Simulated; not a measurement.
# Vibrational modes of LaB₆

LaB₆ in the cubic space group Pm3̄m, a = 4.130 Å. Drawn are two of the zone-centre modes. The arrows give direction and relative size of each atom's displacement. Modes computed with PBEsol by linear response (a plane-wave cutoff of 420 eV and 8 × 8 × 8 k-points), at the computed lattice constants.

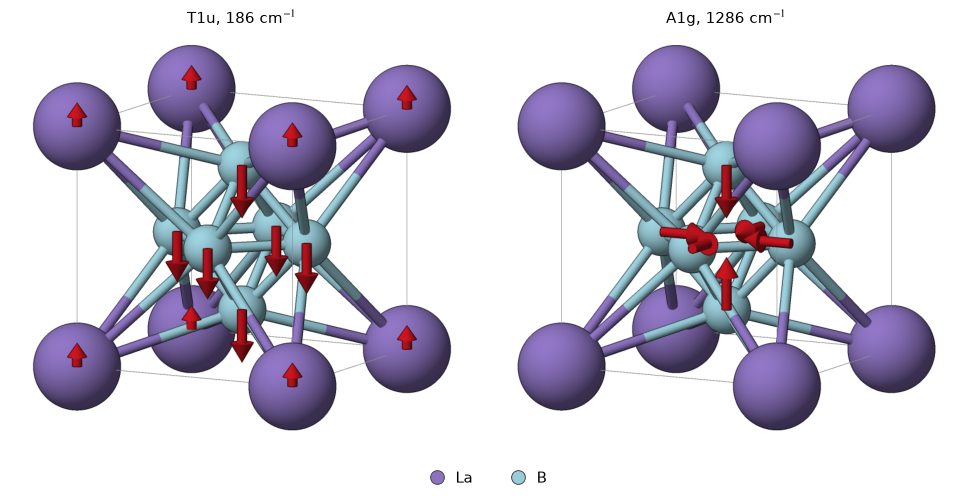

- The T1u mode at 186 cm⁻¹ is threefold, so the motion can also point elsewhere; in it B has 68 % of the kinetic energy.
- The A1g mode at 1286 cm⁻¹: only B atoms move.

Cost of the run (DFPT phonons, PBEsol, LaB6, 7 atoms, k-mesh 8×8×8, cutoff 420 eV): 21 s of wall time on 8 threads of Arm Neoverse N1, shared host.
